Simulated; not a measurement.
# Si (P6_3/mmc): scan of the energy under strain

Aim: a scan of the energy under strain, for Si (P6_3/mmc), run from a script.

Program: an electronic-structure code, driven from Python. Level of theory: DFT PBEsol, plane waves, PAW. These are calculated values, not measurements.

## 1. Starting point

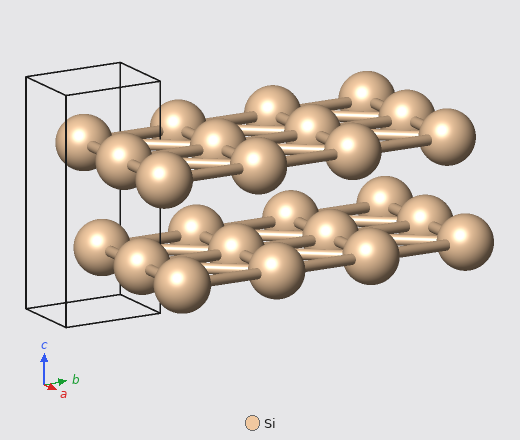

The structure that the script starts from, seen slightly off an axis (silicon light orange). 3×4×1 cells are drawn. Atoms on cell faces are repeated.

No structure file is read: the coordinates are typed or built in the script.

## 2. Script

The input, strain_si.py:

```python
"""Energy of Si under rhombohedral strain, ions carried with the cell."""

import dft
import matplotlib.pyplot as plt
import numpy as np

XC = "pbesol"
SMEARING = "methfessel_paxton"
TOLERANCE = 1e-09
CUTOFF_EV = 520
MESH = (16, 16, 8)

vectors0 = np.array([
    [2.444, 0.0, 0.0],
    [-1.222, 2.11656609, 0.0],
    [0.0, 0.0, 4.152],
])
sites = [
    ("Si", (1 / 3, 2 / 3, 0.25)),
    ("Si", (2 / 3, 1 / 3, 0.75)),
]


def make_crystal(cell):
    crystal = dft.Crystal(lattice=dft.Lattice.of(cell))
    for symbol, position in sites:
        crystal = crystal.atom(symbol, position)
    return crystal

# clamped ions: the fractional positions stay as typed
values = np.linspace(-0.02, 0.02, 7)
energies = []
for d in values:
    strain = d / 2 * (np.ones((3, 3)) - np.eye(3))
    cell = vectors0 @ (np.eye(3) + strain)
    calculation = make_crystal(cell).calculation()
    calculation = calculation.functional(XC)
    calculation = calculation.pseudopotentials("paw").occupations(SMEARING)
    calculation = calculation.scf(tolerance=TOLERANCE)
    calculation = calculation.basis(CUTOFF_EV)
    calculation = calculation.kpoints(*MESH)
    calculation = calculation.stress()
    r = calculation.run(threads=1, pin="off").report
    energies.append(r["free_energy_ev"] / len(sites))
    s = r["stress_gpa"]
    print(f"d = {d:+.4f}  stress xx yy zz xy (GPa, compression positive): {s[0][0]:8.3f} {s[1][1]:8.3f} {s[2][2]:8.3f} {s[0][1]:8.3f}")
energies = np.array(energies)

for value, e in zip(values, energies):
    print(f"strain {value:7.3f}   E - Emin = {1000 * (e - energies.min()):9.3f} meV/atom")
plt.figure(figsize=(4.5, 3))
plt.plot(values, 1000 * (energies - energies.min()), "o-")
plt.xlabel("strain")
plt.ylabel("meV/atom")
plt.tight_layout()
plt.savefig("strain.png", dpi=100)
curvature = 2 * np.polyfit(values, energies, 3)[1]
volume = abs(np.linalg.det(vectors0)) / len(sites)
print(f"d2E/dd2 over the volume: {curvature / volume * 160.21766:.1f} GPa")
```

## 3. What the engine is handed

The engine receives this input (first run):

```yaml
crystal:
  lattice:
    - [2.444, -0.02444, -0.02444]
    - [-1.2431656609, 2.12878609, -0.008945660900000001]
    - [-0.04152, -0.04152, 4.152]
  atoms:
    - { symbol: Si, position: [0.3333333333333333, 0.6666666666666666, 0.25] }
    - { symbol: Si, position: [0.6666666666666666, 0.3333333333333333, 0.75] }
basis:
  ecutwfc: 520.0
kpoints:
  mp_grid:
    grid: [16, 16, 8]
hamiltonian:
  xc: pbesol
  pseudopotentials:
    kind: paw
scf:
  convergence:
    dr2_threshold: 1.0e-09
  occupations:
    method: methfessel_paxton
output:
  stress: true
```

## 4. The run

On the command line:

```console
> python strain_si.py
```

Output:

```text
DeckWarning: output.stress: scf.convergence.dr2_threshold = 1e-9 eV is looser than the 2e-10 eV advised for a printed stress (1e-10 eV for each atom of the cell: 2). What an SCF threshold leaves in a stress goes as its square root, and in the free energy as the threshold itself, and one threshold admits the most on a small cell: of the crystals measured, under no hybrid functional and no lock of [...]
d = -0.0200  stress xx yy zz xy (GPa, compression positive):   46.081   45.653   45.962    2.225
d = -0.0133  stress xx yy zz xy (GPa, compression positive):   45.710   45.155   46.295    1.984
d = -0.0067  stress xx yy zz xy (GPa, compression positive):   45.124   44.971   46.734    1.007
d = +0.0000  stress xx yy zz xy (GPa, compression positive):   44.871   44.871   46.854    0.000
d = +0.0067  stress xx yy zz xy (GPa, compression positive):   44.874   45.296   46.686   -1.010
d = +0.0133  stress xx yy zz xy (GPa, compression positive):   45.422   45.740   46.165   -1.776
d = +0.0200  stress xx yy zz xy (GPa, compression positive):   46.367   45.391   45.787   -2.660
strain  -0.020   E - Emin =     5.395 meV/atom
strain  -0.013   E - Emin =     2.438 meV/atom
strain  -0.007   E - Emin =     0.588 meV/atom
strain   0.000   E - Emin =     0.000 meV/atom
strain   0.007   E - Emin =     0.508 meV/atom
strain   0.013   E - Emin =     2.027 meV/atom
strain   0.020   E - Emin =     4.609 meV/atom
d2E/dd2 over the volume: 373.5 GPa
```

(Warnings from the package without file and line, shortened.)

It took 91 s on 1 thread of Intel Xeon Platinum 8259CL at 2.50GHz (Skylake/Cascade Lake), shared host; peak memory 0.67 GiB.

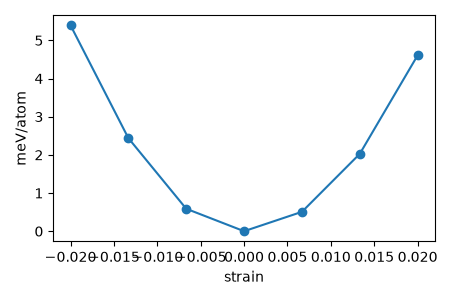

strain.png, as the script drew it.

## 5. What changed from run to run

The engine's inputs for some of the other runs:

Run 3, against run 1:

```diff
@@ -3,3 +3,3 @@
-    - [2.444, -0.02444, -0.02444]
-    - [-1.2431656609, 2.12878609, -0.008945660900000001]
-    - [-0.04152, -0.04152, 4.152]
+    - [2.444, -0.008146666666666667, -0.008146666666666667]
+    - [-1.2290552203, 2.1206394233333334, -0.0029818869666666664]
+    - [-0.01384, -0.01384, 4.152]
```

Run 4, against run 1:

```diff
@@ -3,3 +3,3 @@
-    - [2.444, -0.02444, -0.02444]
-    - [-1.2431656609, 2.12878609, -0.008945660900000001]
-    - [-0.04152, -0.04152, 4.152]
+    - [2.444, 0.0, 0.0]
+    - [-1.222, 2.11656609, 0.0]
+    - [0.0, 0.0, 4.152]
```

Run 7, against run 1:

```diff
@@ -3,3 +3,3 @@
-    - [2.444, -0.02444, -0.02444]
-    - [-1.2431656609, 2.12878609, -0.008945660900000001]
-    - [-0.04152, -0.04152, 4.152]
+    - [2.444, 0.02444, 0.02444]
+    - [-1.2008343391, 2.10434609, 0.008945660900000001]
+    - [0.04152, 0.04152, 4.152]
```

## 6. The runs side by side

From the records of these 7 runs:

```
run  strain  energy from run 4 (meV/atom)  pressure (GPa)  SCF cycles  CPU time (s)
  1  -0.020                          5.40           45.90           8            15
  2  -0.013                          2.44           45.72           7            14
  3  -0.007                          0.59           45.61           7            13
  4   0.000                          0.00           45.53           5           1.8
  5   0.007                          0.51           45.62           7            15
  6   0.013                          2.03           45.78           7            14
  7   0.020                          4.61           45.85           7            14
```

Energies are free energies F = E - TS of the smeared occupations. 

## 7. Results

| quantity | value |
| --- | --- |
| curvature under the strain | 373.5 GPa |
| runs compared | 7 |
| range of energy | 5.40 meV/atom |
| lowest point, strain | 0.000 |

In words: Against the unstrained cell the energy per atom changes by +5.40 meV at one end of the scan and +4.61 meV at the other, and its second derivative over the volume is 373.5 GPa. Caveats:
- The curvature belongs to this strain pattern and to the cell's stress; it equals a single elastic constant only for simple patterns.
- In a metal a curvature from energy changes of a few meV or less hangs on mesh and smearing, in size and even in sign.
- At these settings the cell as given stands under about 46 GPa, so it isn't at this functional's equilibrium volume.
- This isn't the structure that Si takes at ambient conditions.
- The ions keep their fractional positions (clamped ions).
